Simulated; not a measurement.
# GaN (P6_3mc): Si_N, q = +1, part 2 of 2

Aim: the structure, spin and electronic states of Si_N in GaN (P6_3mc) with charge +1. The model is a cell of 72 host atoms with 1 N taken out and 1 Si put in.

Plane-wave PAW DFT, r2SCAN; relaxation and single points of a defect supercell at fixed charge in a uniform background.

So far: Starting point; Geometry, r2SCAN.

## (2) Geometry, r2SCAN (continued)

Level of this step: plane-wave PAW DFT, r2SCAN; relaxation of all atoms of a defect supercell at fixed charge in a uniform background; PAW set soft_1.

Relaxation path:

| step | energy less that of the first step (eV) | largest force component (eV/Å) |
| --- | --- | --- |
| 1 | 0.0000 | 10.4341 |
| 2 | -5.1112 | 3.0088 |
| 3 | -6.4568 | 0.7766 |
| 4 | -6.5838 | 0.8528 |
| 5 | -6.7365 | 0.1694 |
| 6 | -6.7433 | 0.0494 |
| 7 | -6.7443 | 0.0347 |
| 8 | -6.7446 | 0.0307 |
| 9 | -6.7449 | 0.0186 |
| 10 | -6.7449 | 0.0184 |

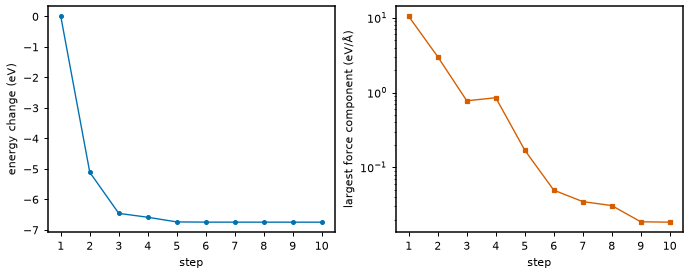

Energy and largest force along the relaxation.

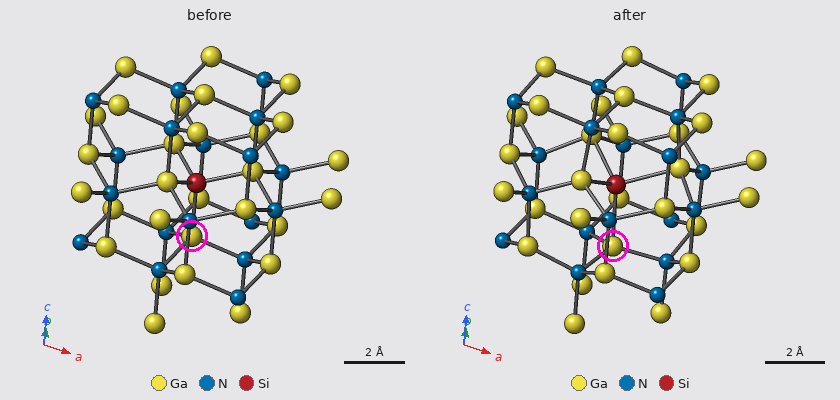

Before and after: the atoms that start within 5 Å of the centre. Ga33, which moves most, is ringed if it is among them.

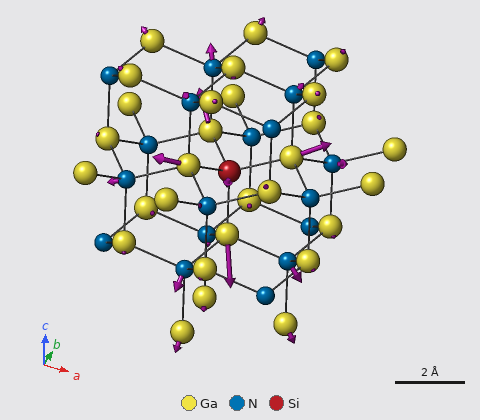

Displacements in the relaxation from the typed sites near the centre, exaggerated, the mean shift taken out; the longest in the cell stands for 0.38 Å.

The atoms that moved most (Å, from the sites as typed, ahead of the random displacement, the mean shift of all atoms taken out):

| atom | dx | dy | dz | length |
| --- | --- | --- | --- | --- |
| Ga33 | 0.102 | -0.059 | -0.364 | 0.383 |
| Ga34 | -0.239 | 0.135 | 0.223 | 0.354 |
| Ga26 | -0.104 | -0.249 | 0.091 | 0.285 |
| Ga58 | 0.164 | 0.213 | 0.091 | 0.283 |
| N28 | 0.012 | -0.096 | -0.128 | 0.161 |
| N60 | 0.089 | 0.037 | -0.129 | 0.161 |
| N40 | -0.053 | 0.030 | 0.142 | 0.154 |
| Ga62 | 0.043 | 0.023 | -0.096 | 0.108 |

The largest force component ends at 0.0184 eV/Å, within the tolerance of 0.02 eV/Å. The energy fell by 6.74 eV, counted from the randomly displaced start.

Neighbours of Si35 at the end:

| atom | distance (Å) |
| --- | --- |
| Ga33 | 2.234 |
| Ga58 | 2.254 |
| Ga26 | 2.256 |
| Ga34 | 2.291 |
| N36 | 3.111 |
| N43 | 3.178 |
| N11 | 3.182 |
| N27 | 3.201 |
| N59 | 3.202 |

## (3) Levels and charges at this geometry

The relaxed structure is kept and the sampling changed to a 2×2×2 shifted mesh. This run also reports how far each state near the gap is spread.

The sampling is now a 2×2×2 shifted mesh.

The input, qp1.point/input.yaml:

```yaml
crystal:
  checkpoint: "../qp1.relax_smeared.run"
  host: checkpoint
total_charge: 1
basis:
  ecutwfc: 500
  xc_grid: 2
hamiltonian:
  xc: r2scan
  pseudopotentials: { kind: paw, paw: { folder: soft_1 } }
kpoints:
  mp_grid: { grid: [2, 2, 2], shift: [0.5, 0.5, 0.5] }
scf:
  occupations: { method: fermi_dirac, width: 0.01 }
  max_iter: 60
output:
  forces: true
  eigenvalues: true
  charged_corrections:
    epsilon: [5.83, 5.83, 6.02]
    static_epsilon: [10.1, 10.1, 11.19]
    defect_position: [0.555556, 0.444444, 0.437947]
  eigenstates: { localisation: true }
  populations: true
  band_densities: [{ bands: [v1, v1] }, { bands: [c1, c1] }]
  write_density: true
  write_potential: true
  volumetric_format: npy
checkpoint:
  read: "../qp1.relax_smeared.run"
  write: "../qp1.point.run"
  compress: false
  write_wavefunctions: false
  write_every: 100000
```

Launch:

```console
$ dft run input.yaml --threads 4 --pin off --max-ram 15073MiB --backend cpu --events-out ev --progress --plain --runs-dir out
```

Numbers of over 12 decimals in the logs are rounded to 6 here.

Log:

```text
[...]
crystal.checkpoint: the structure is that of <dir>, a `relax` run, at its step 10: its result, under r2scan at a charge of 1 e; 72 atoms read, 0 with a starting moment; crystal.structure_sha256 for this input is
[...]
Crystal: 72 atoms, lattice volume = 818.845 Å³
Basis set: ecut = 500 eV, 20899 PW (Γ), exchange–correlation on 144×144×160 points (8 copies of the dense FFT grid, shifted against one another)
Bands: 395, of which v1, the nominal top of the filled ones, is band 323 counted from 1 (322 counted from 0)
Symmetry: 1 space group operations
[...]
k-points: 4 of 8 (time reversal used)
[...]
SCF iter  10: F=-150608.196414 eV  HF=-150608.196414 eV  |F-HF|=4.79e-8  |Δ(HF+E_count)|=   1.05e-7  Δρ=3.13e-6  dr2=9.58e-8  dr2_τ=3.51e-9  ethr=1.55e-11  ⟨swp⟩=5.5  Hψ=9577  notcnv=0
SCF 1 converged in 10 iterations: F = -150608.196414 eV  dr2 = 9.58e-8
[...]
SCF converged after 10 iterations
Free energy (F): -150608.196414 eV
[...]
Internal energy: -150608.185656 eV  (E = F + TS)
E sigma→0 (E₀):  -150608.191035 eV
Entropy (-TS):   -0.010758 eV (-0.149 meV/atom)
Fermi energy:    10.353901 eV
[...]
--- Forces (eV/Å), atoms counted from 1 ---
  atom   1  Ga    -0.03054868    -0.00132475    -0.13605749
  atom   2  Ga    -0.12937405     0.12180647     0.02017976
  [... 8 atoms left out ...]
  atom  11  N     -0.14089444    -0.03126221     0.03533360
  [... 14 atoms left out ...]
  atom  26  Ga     0.40808865    -0.05136735     0.20398738
  atom  27  N     -0.01935930    -0.08269492    -0.01574799
  [... 5 atoms left out ...]
  atom  33  Ga    -0.18826437     0.09695324     0.06574705
  atom  34  Ga     0.13299427    -0.07385193    -0.25856901
  atom  35  Si    -0.14411252     0.09398329    -0.04740743
  atom  36  N     -0.04523277     0.01601694    -0.21308416
  [... 6 atoms left out ...]
  atom  43  N     -0.04501446     0.14259519     0.04501728
  [... 14 atoms left out ...]
  atom  58  Ga     0.23965565    -0.35196740     0.19899784
  atom  59  N      0.04975229     0.08421764     0.02325121
  [... 13 atoms left out ...]
  max |Σ_I F_I| component: 6.16e-3 eV/Å
[...]
F Makov-Payne    = n/a  (the rows are of the electrons' constant alone; dft place-levels tells what screens the charge)
[...]
--- Band table (eV) ---
[...]
[... further k-points left out ...]
--- Löwdin populations: 72 sites ---
  site symbol       q [e]
     0     Ga     12.1228
     1     Ga     12.1239
  [... 8 atoms left out ...]
    10      N      5.7811
  [... 14 atoms left out ...]
    25     Ga     12.3240
    26      N      5.7798
  [... 5 atoms left out ...]
    32     Ga     12.3323
    33     Ga     12.3066
    34     Si      4.0276
    35      N      5.7862
  [... 6 atoms left out ...]
    42      N      5.7802
  [... 14 atoms left out ...]
    57     Ga     12.3262
    58      N      5.7805
  [... 13 atoms left out ...]
  spilling = 0.001750 (of n_electrons = 646.000000)
--- Band densities, each state counted as filled ---
  window                                       electrons  max residual (eV)  cut levels
  bands: [v1, v1]                               2.000000             4.5e-9           0
  bands: [c1, c1]                               2.000000             8.2e-6           0
```

Elapsed: 2.8 min, on 4 threads of Intel Xeon 6975P-C (Granite Rapids), shared host; peak memory 7.2 GiB; 10 min of CPU time.

The column dr2 measures how far the density is from self-consistency, as an energy; F and HF (Harris–Foulkes) agree once it is small.

Under r2SCAN at a 2×2×2 shifted mesh the largest force component on this structure is 0.41 eV/Å, so it isn't at rest in these settings.

States next to the filling edge at the first k-point, on the run's own zero (eigenstates.tsv). The participation number counts the atoms that a state is spread over, of 72; bands count from 0.

| spin | band | energy (eV) | occupation | participation | largest share on | share |
| --- | --- | --- | --- | --- | --- | --- |
| both | 317 | 8.921 | 2.00 | 39.7 | N31 | 0.05 |
| both | 318 | 8.971 | 2.00 | 37.5 | N12 | 0.05 |
| both | 319 | 9.136 | 2.00 | 42.3 | N51 | 0.04 |
| both | 320 | 9.212 | 2.00 | 38.7 | N55 | 0.05 |
| both | 321 | 9.806 | 2.00 | 8.9 | Si35 | 0.29 |
| both | 322 | 10.109 | 2.00 | 9.1 | Si35 | 0.28 |
| both | 323 | 10.435 | 0.00 | 7.7 | Si35 | 0.32 |
| both | 324 | 13.484 | 0.00 | 67.3 | N19 | 0.02 |
| both | 325 | 14.159 | 0.00 | 49.9 | Ga26 | 0.05 |
| both | 326 | 14.211 | 0.00 | 55.0 | Ga34 | 0.05 |
| both | 327 | 14.409 | 0.00 | 61.4 | Si35 | 0.04 |

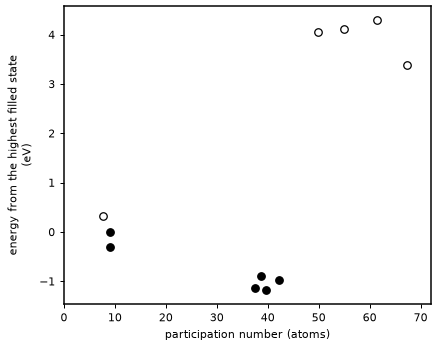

States next to the filling edge at the first k-point: energy against spread. Filled marks are occupied, open marks empty.

Valence electrons by atom (Löwdin), nearest atoms first, with the excess over far atoms of the same element, which can also hold differences between inequivalent host sites (the log counts sites from 0):

| atom | distance from the centre (Å) | electrons | excess |
| --- | --- | --- | --- |
| Si35 | 0.09 | 4.028 | - |
| Ga58 | 2.21 | 12.326 | 0.187 |
| Ga26 | 2.22 | 12.324 | 0.185 |
| Ga34 | 2.28 | 12.307 | 0.168 |
| Ga33 | 2.32 | 12.332 | 0.193 |
| N59 | 3.18 | 5.780 | -0.033 |
| N27 | 3.18 | 5.780 | -0.034 |
| N43 | 3.20 | 5.780 | -0.033 |

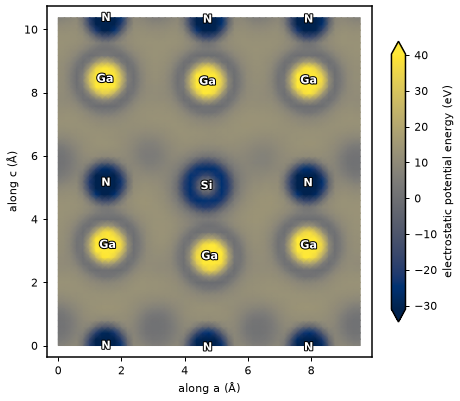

Electrostatic potential energy in the ac plane at fractional y = 0.444, through the centre, with atoms of Ga and N and Si within 0.45 Å of it. With pseudopotentials it is smooth inside the atoms' cores, unlike the true potential.

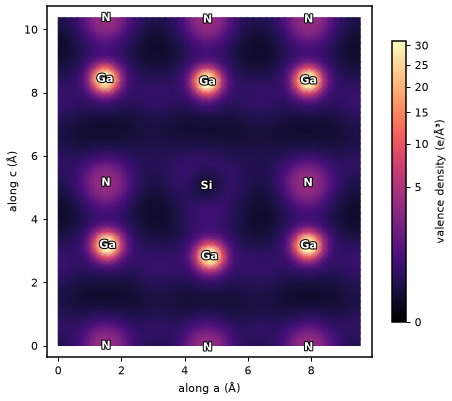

Valence density in the ac plane at fractional y = 0.444, through the centre, with atoms of Ga and N and Si within 0.45 Å of it. It is the smooth field of the valence electrons, not physical close to the nuclei. The colour scale is stretched toward low values.

From the caveats of place-levels on the r2SCAN run of this state at a 2×2×2 shifted mesh, each cut to its opening words:

- charge +1: it parts from the run at its places by a charge that spreads by about 1.4 Å along one vector (1.4 Å or more is wide), by its potential at epsilon [5.83, 5.83, [...]
- charge +1: the host's ions (past the first shell or, of a walk that freed a part, those that it held) aren't shown at rest: they stand up to 0.159 Å off their sites, 2.83 [...]
- charge +1: its displacements don't fall off away from the defect: farther atoms stand 0.029 Å off the host's places

## (4) What came out

- charge: +1
- total moment: none, the run has no spin polarisation
- energy over the lowest state of this charge, uncorrected: 0.25 eV
- energy gained in the first finished relaxation of this state as set up: 6.74 eV, from the randomly displaced start
- largest displacement from the ideal sites: 0.38 Å
- neighbours of Si35: Ga 2.23, Ga 2.25, Ga 2.26, Ga 2.29, N 3.11, N 3.18, N 3.18, N 3.20, N 3.20 Å
- correction by place-levels, image charge and alignment (r2SCAN): 0.29 eV
- move of Si35 off its site: 0.09 Å
- states at the filling edge: filled in part

What this shows: At charge +1 the cell relaxes by 6.74 eV from its start (a figure that depends in part on that start) in its first finished relaxation; after the last one (r2SCAN) atoms stand up to 0.38 Å from the ideal sites. place-levels (r2SCAN) holds charge +1 at 2 μB (lowest) and 0 μB (0.24 eV over the lowest), and puts (+1/0) at 0.70 eV above the valence top, with a gap of 2.35 eV. Another run of this charge, with another spin or start, lies 0.25 eV lower under r2SCAN at a 2×2×2 shifted mesh, so this is not the ground state. The energy fell by 6.745 eV from the randomly displaced start; against the sites as typed, Ga33 ends farthest off, by 0.38 Å, once the mean shift is taken out. Under r2SCAN at a 2×2×2 shifted mesh, some levels at the filling edge are filled in part, under a smearing of 0.01 eV. Fixed occupations did not converge here, and a width of 0.01 eV did. Limits: r2SCAN makes the gap too small and tends to spread out bound carriers; force components of up to 0.41 eV/Å remain in a run at the final settings.

[Logs are printed without paths, hosts, clocks, repeated set-up lines and the standing remarks that a program may print on its own settings, such as how far it seeks lower states.]

[Hosts, paths, dates, database ids (printed as entryN), source tags and the programs' standing remarks are cut or masked in the printed files.]

[A defect's name tells the site on which it was built; relaxed atoms can leave that site.]

[For some hosts the program warned that the k-mesh of the response run may be too coarse for force constants and the static dielectric constant; such warnings are not shown here.]
